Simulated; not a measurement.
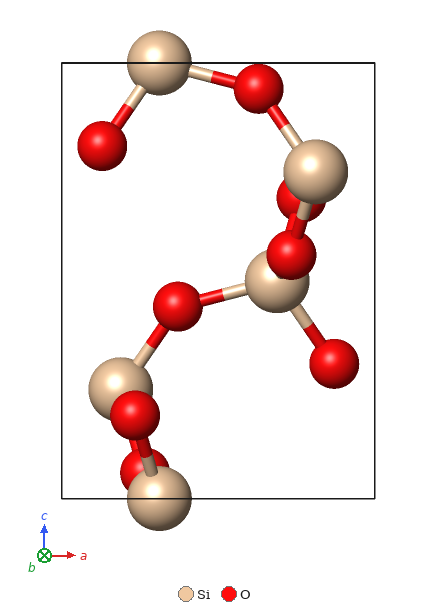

Crystal structure, ball-and-stick style, seen along the b axis. The parallelepiped is the conventional unit cell.

Size of the cell: a = 4.91 Å, b = 4.91 Å, c = 6.83 Å, α = 90.00°, β = 90.00°, γ = 90.00°.

Question: Find the formula by counting the atoms in the cell.

Answer: SiO2. The cell holds 4 Si, 8 O, counting shared atoms by their share.

Question: Describe the environment of the Si atoms.

Answer: Four O in a tetrahedral arrangement at about 1.6 Å.

Question: How many neighbours does O have, and of what kind?

Answer: Two Si in a bent arrangement at about 1.6 Å.

Question: What kind of network do the bonds form?

Answer: The bonds build a three-dimensional framework.

Its origin is a structure as deposited in the Crystallography Open Database. The cell was then strained or its atoms displaced on purpose. The atoms were relaxed in a fixed cell with the program, DFT, PBE, plane-wave PAW, scalar-relativistic, frozen cores.

Cost: the run behind this (12 atoms in its input) took 9.1 s of wall time on 4 threads of Intel Xeon 6975P-C (Granite Rapids), with a peak memory of 0.63 GiB. The host was shared, and the program was a development build.
